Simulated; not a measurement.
# Mg₃Sb₂: zone-centre modes as displacements

Mg₃Sb₂, trigonal, space group P3̄m1 (No. 164), with a = 4.520 Å and c = 7.142 Å. The arrows show how the atoms move in two of the vibrations at the zone centre; half a period later all arrows turn round. Modes computed with PBE+D3(BJ) by linear response (a plane-wave cutoff of 420 eV and 10 × 10 × 6 k-points), at the computed lattice constants.

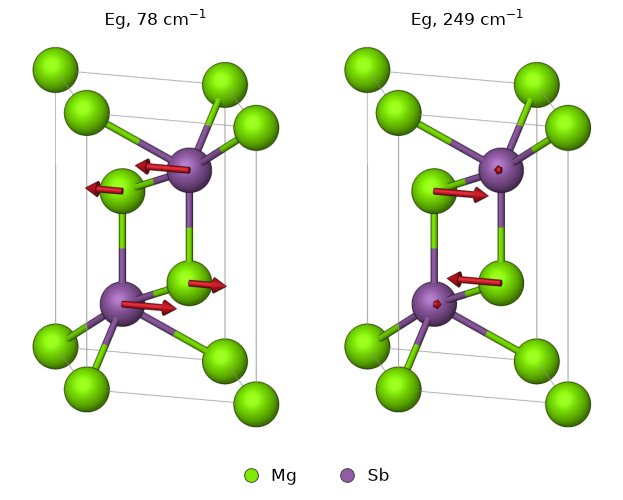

- The Eg mode at 78 cm⁻¹ is twofold, so the motion can also point elsewhere; in it Sb has 91 % of the kinetic energy.
- The Eg mode at 249 cm⁻¹ is twofold, so the motion can also point elsewhere; in it Mg has 91 % of the kinetic energy.

Measured cost: 2.1 min on 4 threads of Arm Neoverse V1, shared host (DFPT phonons, PBE+D3(BJ), Mg3Sb2, 5 atoms, k-mesh 10×10×6, cutoff 420 eV).
